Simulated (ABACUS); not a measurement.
## Run report: Ni, single-point calculation at one volume of an equation of state (part 1 of 3)

The run: single-point calculation at one volume of an equation of state of Ni (1 atom in the cell). Method and program: Kohn-Sham DFT of a periodic cell, BLYP, PseudoDojo NC SR 0.5 PBE stringent, spin-polarised (ABACUS 3.10.1).

The structure derives from a Materials Project entry. It belongs to a series of runs on one base structure; here: volume scaled by 0.98.

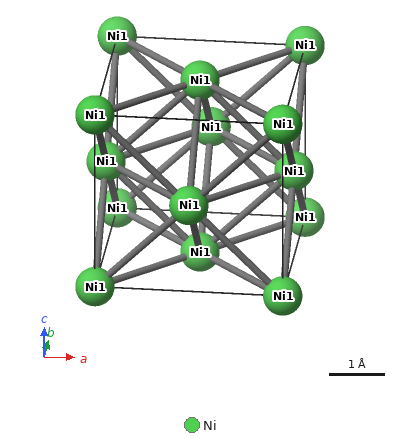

Figure 1. The structure as given in the input (ball-and-stick view of the cell 4 times as large as that of the calculation, set on its symmetry axes, seen at an oblique angle; atoms are numbered from 1 in the order of the input).

## The input
```python
"""ABACUS run from a structure file: ASE reads it, the script writes STRU, KPT and INPUT."""
import re
import subprocess
from ase.io import read
from ase.units import Bohr

atoms = read("Ni.xyz")
atoms = atoms[(-atoms.numbers).argsort(kind="stable")]  # ABACUS lists atoms element by element
pseudo = {'Ni': 'Ni.upf'}
orbital = {'Ni': 'Ni_confined-atom_7au_3s2p2d1f.orb'}
magmoms = [1.0]
kmesh = [12, 12, 12]
params = {
    'suffix': 'Ni',
    'calculation': 'scf',
    'basis_type': 'lcao',
    'pseudo_dir': './',
    'orbital_dir': './',
    'symmetry': 1,
    'dft_functional': 'GGA_X_B88+GGA_C_LYP',
    'ecutwfc': 105,
    'pseudo_rcut': 10,
    'nspin': 2,
    'nbands': 14,
    'ks_solver': 'genelpa',
    'smearing_method': 'fd',
    'smearing_sigma': 0.00367493,
    'scf_thr': 1e-07,
    'scf_nmax': 100,
    'mixing_type': 'broyden',
    'mixing_beta': 0.4,
    'cal_force': 1,
    'cal_stress': 1,
    'out_mul': 1,
}

symbols = atoms.get_chemical_symbols()
elements = list(dict.fromkeys(symbols))
lines = ["ATOMIC_SPECIES"] + [f"{e} {atoms.get_masses()[symbols.index(e)]:.4f} {pseudo[e]}" for e in elements]
if orbital:
    lines += ["", "NUMERICAL_ORBITAL"] + [orbital[e] for e in elements]
lines += ["", "LATTICE_CONSTANT", f"{1 / Bohr:.10f}", "", "LATTICE_VECTORS"]
lines += [" ".join(f"{x:.10f}" for x in v) for v in atoms.cell]
lines += ["", "ATOMIC_POSITIONS", "Direct"]
for e in elements:
    lines += ["", e, "0.0", str(symbols.count(e))]
    for i, p in enumerate(atoms.get_scaled_positions(wrap=False)):
        if symbols[i] == e:
            mag = "" if magmoms is None else " mag " + " ".join(str(x) for x in (magmoms[i] if isinstance(magmoms[i], list) else [magmoms[i]]))
            lines.append(" ".join(f"{x:.10f}" for x in p) + " 1 1 1" + mag)
open("STRU", "w").write("\n".join(lines) + "\n")
open("KPT", "w").write("K_POINTS\n0\nGamma\n%d %d %d 0 0 0\n" % tuple(kmesh))
open("INPUT", "w").write("INPUT_PARAMETERS\n" + "".join(f"{k:<20s}{v}\n" for k, v in params.items()))

done = subprocess.run(['mpirun', '-np', '4', 'abacus'])
if done.returncode:
    raise SystemExit(done.returncode)
log = open("OUT.Ni/running_scf.log").read()
print("final energy (eV):", re.findall(r"FINAL_ETOT_IS (\S+)", log))
```

## File Ni.xyz
```
1
Lattice="0.0000000000 1.7259110183 1.7259110183 1.7259110183 0.0000000000 1.7259110183 1.7259110183 1.7259110183 0.0000000000" Properties=species:S:1:pos:R:3 pbc="T T T"
Ni     0.0000000000      0.0000000000      0.0000000000
```

## File INPUT
```
INPUT_PARAMETERS
suffix              Ni
calculation         scf
basis_type          lcao
pseudo_dir          ./
orbital_dir         ./
symmetry            1
dft_functional      GGA_X_B88+GGA_C_LYP
ecutwfc             105
pseudo_rcut         10
nspin               2
nbands              14
ks_solver           genelpa
smearing_method     fd
smearing_sigma      0.00367493
scf_thr             1e-07
scf_nmax            100
mixing_type         broyden
mixing_beta         0.4
cal_force           1
cal_stress          1
out_mul             1
```

## File STRU
```
ATOMIC_SPECIES
Ni 58.6934 Ni.upf

NUMERICAL_ORBITAL
Ni_confined-atom_7au_3s2p2d1f.orb

LATTICE_CONSTANT
1.8897261258

LATTICE_VECTORS
0.0000000000 1.7259110183 1.7259110183
1.7259110183 0.0000000000 1.7259110183
1.7259110183 1.7259110183 0.0000000000

ATOMIC_POSITIONS
Direct

Ni
0.0
1
0.0000000000 0.0000000000 -0.0000000000 1 1 1 mag 1.0
```

## File KPT
```
K_POINTS
0
Gamma
12 12 12 0 0 0
```

Launch command:
```bash
OMP_NUM_THREADS=1 python run_abacus.py > log
```

## Output
```
ABACUS v3.10.1

               Atomic-orbital Based Ab-initio Computation at UStc

 ------------------------------------------------------------------------------------

 READING GENERAL INFORMATION
                           global_out_dir = OUT.Ni/
                           global_in_card = INPUT
                               pseudo_dir = ./
                              orbital_dir = ./
                                    DSIZE = 4
                                    GSIZE = 1

 READING UNITCELL INFORMATION
                                    ntype = 1
                  lattice constant (Bohr) = 1.88973
              lattice constant (Angstrom) = 1

 READING ATOM TYPE 1
                               atom label = Ni
                      L=0, number of zeta = 3
                      L=1, number of zeta = 2
                      L=2, number of zeta = 2
                      L=3, number of zeta = 1
             number of atom for this type = 1
               magnetization of element 1 = 1

                        TOTAL ATOM NUMBER = 1
DIRECT COORDINATES
    atom                   x                   y                   z     mag                  vx                  vy                  vz
taud_Ni1            0.0000000000        0.0000000000        0.0000000000  1.0000        0.0000000000        0.0000000000        0.0000000000

                          Volume (Bohr^3) = 69.3876
                             Volume (A^3) = 10.2822

 Lattice vectors: (Cartesian coordinate: in unit of a_0)
                   +0            +1.72591            +1.72591
             +1.72591                  +0            +1.72591
             +1.72591            +1.72591                  +0
 Reciprocal vectors: (Cartesian coordinate: in unit of 2 pi/a_0)
            -0.289702           +0.289702           +0.289702
            +0.289702           -0.289702           +0.289702
            +0.289702           +0.289702           -0.289702
 The esolver type has been set to : ksdft_lcao

                PAO radial cut off (Bohr) = 10

 Read in pseudopotential file is Ni.upf
                     pseudopotential type = NC
          exchange-correlation functional = PBE
                 nonlocal core correction = 1
                        valence electrons = 18
                                     lmax = 2
                           number of zeta = 4
                     number of projectors = 6
                           L of projector = 0
                           L of projector = 0
                           L of projector = 1
                           L of projector = 1
                           L of projector = 2
                           L of projector = 2
 XC functional updated to : GGA_X_B88+GGA_C_LYP
          exchange-correlation functional = GGA_X_B88+GGA_C_LYP
     initial pseudo atomic orbital number = 10
 The readin total magnetization is 1

 SETUP THE ELECTRONS NUMBER
            electron number of element Ni = 18
      total electron number of element Ni = 18
            AUTOSET number of electrons:  = 18
                           occupied bands = 9
                                   NLOCAL = 26
                                   NBANDS = 14
                                   NBANDS = 14
                                   NLOCAL = 26

%%%%%%%%%%%%%%%%%%%%%%%%%%%%%%%%%%%%%%%%%%%%%%%%%%%%%%%%%%%%%%%%%%%%%%%%%%%%%%%%%%%%%%%%%%%%%%%%%%%%%%%%%%
 Warning: the number of valence electrons in pseudopotential > 10 for Ni: [Ar] 3d8 4s2
 Pseudopotentials with additional electrons can yield (more) accurate outcomes, but may be less efficient.
 If you're confident that your chosen pseudopotential is appropriate, you can safely ignore this warning.
%%%%%%%%%%%%%%%%%%%%%%%%%%%%%%%%%%%%%%%%%%%%%%%%%%%%%%%%%%%%%%%%%%%%%%%%%%%%%%%%%%%%%%%%%%%%%%%%%%%%%%%%%%

 SETUP THE PLANE WAVE BASIS
 energy cutoff for charge/potential (unit:Ry) = 420
            fft grid for charge/potential = [ 32, 32, 32 ]
                        fft grid division = [ 4, 4, 4 ]
        big fft grid for charge/potential = [ 8, 8, 8 ]
                                     nbxx = 128
                                     nrxx = 8192

 SETUP PLANE WAVES FOR CHARGE/POTENTIAL
                    number of plane waves = 10081
                         number of sticks = 613

 PARALLEL PW FOR CHARGE/POTENTIAL
     PROC   COLUMNS(POT)             PW
        1            153           2521
        2            153           2521
        3            153           2519
        4            154           2520
 --------------- sum -------------------
        4            613          10081
                            number of |g| = 150
                                  max |g| = 37.9351
                                  min |g| = 0.251782

----------- Double Check Mixing Parameters Begin ------------
mixing_type: broyden
mixing_beta: 0.4
mixing_gg0: 1
mixing_gg0_min: 0.1
mixing_beta_mag: 1.6
mixing_gg0_mag: 0
mixing_ndim: 8
----------- Double Check Mixing Parameters End ------------

 LATTICE VECTORS: (CARTESIAN COORDINATE: IN UNIT OF A0)
                   +0            +1.72591            +1.72591
             +1.72591                  +0            +1.72591
             +1.72591            +1.72591                  +0
                       right hand lattice = 1
                                   NORM_A = 2.44081
                                   NORM_B = 2.44081
                                   NORM_C = 2.44081
                           ALPHA (DEGREE) = 60
                           BETA  (DEGREE) = 60
                           GAMMA (DEGREE) = 60

 The lattice vectors have been changed (STRU_SIMPLE.cif)

(for optimal symmetric configuration:)
                             BRAVAIS TYPE = 3
                     BRAVAIS LATTICE NAME = 03. Cubic F (face-centered)
                                    ibrav = 3
                                    IBRAV = 3
                                  BRAVAIS = FACE CENTERED CUBIC
                       LATTICE CONSTANT A = 3.45182
Original cell was already a primitive cell.
                        ROTATION MATRICES = 48
              PURE POINT GROUP OPERATIONS = 48
                   SPACE GROUP OPERATIONS = 48
                              POINT GROUP = O_h
               POINT GROUP IN SPACE GROUP = O_h

 SETUP K-POINTS
                                    nspin = 2
                   Input type of k points = Monkhorst-Pack(Gamma)
                                   nkstot = 1728
                       right hand lattice = 1
(for reciprocal lattice: )
                             BRAVAIS TYPE = 2
                     BRAVAIS LATTICE NAME = 02. Cubic I (body-centered)
                                    ibrav = 2
                       right hand lattice = 1
(for k-lattice: )
                             BRAVAIS TYPE = 2
                     BRAVAIS LATTICE NAME = 02. Cubic I (body-centered)
                                    ibrav = 2
                       right hand lattice = 1
                        ROTATION MATRICES = 48
                               nkstot_ibz = 72
K-POINTS REDUCTION ACCORDING TO SYMMETRY
     IBZ    DIRECT_X    DIRECT_Y    DIRECT_Z  WEIGHT  ibz2bz
       1  0.00000000  0.00000000  0.00000000  0.0006       0
       2  0.08333333  0.08333333  0.08333333  0.0046       1
       3  0.16666667  0.16666667  0.16666667  0.0046       2
       4  0.25000000  0.25000000  0.25000000  0.0046       3
       5  0.33333333  0.33333333  0.33333333  0.0046       4
       6  0.41666667  0.41666667  0.41666667  0.0046       5
       7  0.50000000  0.50000000  0.50000000  0.0023       6
       8  0.08333333  0.08333333  0.00000000  0.0035      13
       9  0.16666667  0.16666667  0.08333333  0.0139      14
      10  0.25000000  0.25000000  0.16666667  0.0139      15
      11  0.33333333  0.33333333  0.25000000  0.0139      16
      12  0.41666667  0.41666667  0.33333333  0.0139      17
      13  0.50000000  0.50000000  0.41666667  0.0139      18
      14  0.50000000  0.41666667  0.41666667  0.0139      19
      15  0.41666667  0.33333333  0.33333333  0.0139      20
      16  0.33333333  0.25000000  0.25000000  0.0139      21
      17  0.25000000  0.16666667  0.16666667  0.0139      22
      18  0.16666667  0.08333333  0.08333333  0.0069      23
      19  0.16666667  0.16666667  0.00000000  0.0035      26
      20  0.25000000  0.25000000  0.08333333  0.0139      27
      21  0.33333333  0.33333333  0.16666667  0.0139      28
      22  0.41666667  0.41666667  0.25000000  0.0139      29
      23  0.50000000  0.50000000  0.33333333  0.0139      30
      24 -0.41666667  0.41666667  0.41666667  0.0139      31
      25  0.50000000  0.33333333  0.33333333  0.0139      32
      26  0.41666667  0.25000000  0.25000000  0.0139      33
      27  0.33333333  0.16666667  0.16666667  0.0069      34
      28  0.25000000  0.25000000  0.00000000  0.0035      39
      29  0.33333333  0.33333333  0.08333333  0.0139      40
      30  0.41666667  0.41666667  0.16666667  0.0139      41
[... 42 further k points ...]

                               nkstot now = 72
[... K-POINTS DIRECT COORDINATES: 72 rows ...]

           k-point number in this process = 72
       minimum distributed K point number = 72
[... stars of the k points ...]
                             nks(nspin=2) = 144
                          nkstot(nspin=2) = 144

[... K-POINTS CARTESIAN COORDINATES: 144 rows ...]

[... K-POINTS DIRECT COORDINATES: 144 rows ...]

 SETUP PLANE WAVES FOR WAVE FUNCTIONS
     energy cutoff for wavefunc (unit:Ry) = 105
              fft grid for wave functions = [ 32, 32, 32 ]
                    number of plane waves = 1837
                         number of sticks = 199

 PARALLEL PW FOR WAVE FUNCTIONS
     PROC   COLUMNS(POT)             PW
        1             50            460
        2             50            460
        3             49            457
        4             50            460
 --------------- sum -------------------
        4            199           1837

 SET NONLOCAL PSEUDOPOTENTIAL PROJECTORS
 max number of nonlocal projetors among all species is 6

 -------------------------------------------
 SELF-CONSISTENT
 -------------------------------------------

 SETUP SEARCHING RADIUS FOR PROGRAM TO SEARCH ADJACENT ATOMS
                  longest orb rcut (Bohr) = 7
   longest nonlocal projector rcut (Bohr) = 1.58
                     search radius (Bohr) = 17.2
              searching radius is (Bohr)) = 17.2
         searching radius unit is (Bohr)) = 1.89
                         PeriodicBoundary = 1
                        Radius(unit:lat0) = 9.08
                                   glayer = [ 6, 6, 6 ]
                             glayer_minus = [ 5, 5, 5 ]

Find the coordinate range of the input atom(unit:lat0).
                                  min_tau = [ -17.3, -17.3, -17.3 ]
                                  max_tau = [ 17.3, 17.3, 17.3 ]
                                BoxNumber = [ 11, 11, 11 ]

 SETUP EXTENDED REAL SPACE GRID FOR GRID INTEGRATION
                          real space grid = [ 32, 32, 32 ]
                 big cell numbers in grid = [ 8, 8, 8 ]
             meshcell numbers in big cell = [ 4, 4, 4 ]
                        extended fft grid = [ 15, 15, 15 ]
                dimension of extened grid = [ 39, 39, 39 ]
                            UnitCellTotal = 125
              Atom number in sub-FFT-grid = 1
    Local orbitals number in sub-FFT-grid = 26
                                ParaV.nnr = 42081
                                 init_chg = atomic

 LCAO ALGORITHM --------------- ION=   1  ELEC=   1--------------------------------
          total magnetism (Bohr mag/cell) = 0.691822
       absolute magnetism (Bohr mag/cell) = 0.739562
                        nelec for spin up = 9.34591
                      nelec for spin down = 8.65409

 Density error is 0.0214715969224
----------------------------------------------------------
     Energy           Rydberg                 eV
----------------------------------------------------------
 E_KohnSham     -338.1616277451      -4600.9249822889
 E_Harris       -337.5380314043      -4592.4405188013
 E_Fermi        1.4804745099         20.1428890788
----------------------------------------------------------

 LCAO ALGORITHM --------------- ION=   1  ELEC=   2--------------------------------
          total magnetism (Bohr mag/cell) = 0.61301
       absolute magnetism (Bohr mag/cell) = 0.714044
                        nelec for spin up = 9.3065
                      nelec for spin down = 8.6935

 Density error is 0.0108456330664
----------------------------------------------------------
     Energy           Rydberg                 eV
----------------------------------------------------------
 E_KohnSham     -338.1629157121      -4600.9425059778
 E_Harris       -338.3053830425      -4602.8808734503
 E_Fermi        1.4895325168         20.2661295851
----------------------------------------------------------

 LCAO ALGORITHM --------------- ION=   1  ELEC=   3--------------------------------
          total magnetism (Bohr mag/cell) = 0.631417
       absolute magnetism (Bohr mag/cell) = 0.715331
                        nelec for spin up = 9.31571
                      nelec for spin down = 8.68429

 Density error is 0.00504574463052
----------------------------------------------------------
     Energy           Rydberg                 eV
----------------------------------------------------------
 E_KohnSham     -338.1628588412      -4600.9417322094
 E_Harris       -338.1700022476      -4601.0389232397
 E_Fermi        1.4878976419         20.2438859706
----------------------------------------------------------

 LCAO ALGORITHM --------------- ION=   1  ELEC=   4--------------------------------
          total magnetism (Bohr mag/cell) = 0.643857
       absolute magnetism (Bohr mag/cell) = 0.724828
                        nelec for spin up = 9.32193
                      nelec for spin down = 8.67807

 Density error is 0.00143361748074
----------------------------------------------------------
     Energy           Rydberg                 eV
----------------------------------------------------------
 E_KohnSham     -338.1628755802      -4600.9419599557
 E_Harris       -338.1271226182      -4600.4555159518
 E_Fermi        1.4882733376         20.2489975732
----------------------------------------------------------

 LCAO ALGORITHM --------------- ION=   1  ELEC=   5--------------------------------
          total magnetism (Bohr mag/cell) = 0.642283
       absolute magnetism (Bohr mag/cell) = 0.727853
                        nelec for spin up = 9.32114
                      nelec for spin down = 8.67886

 Density error is 0.000327046254519
----------------------------------------------------------
     Energy           Rydberg                 eV
```
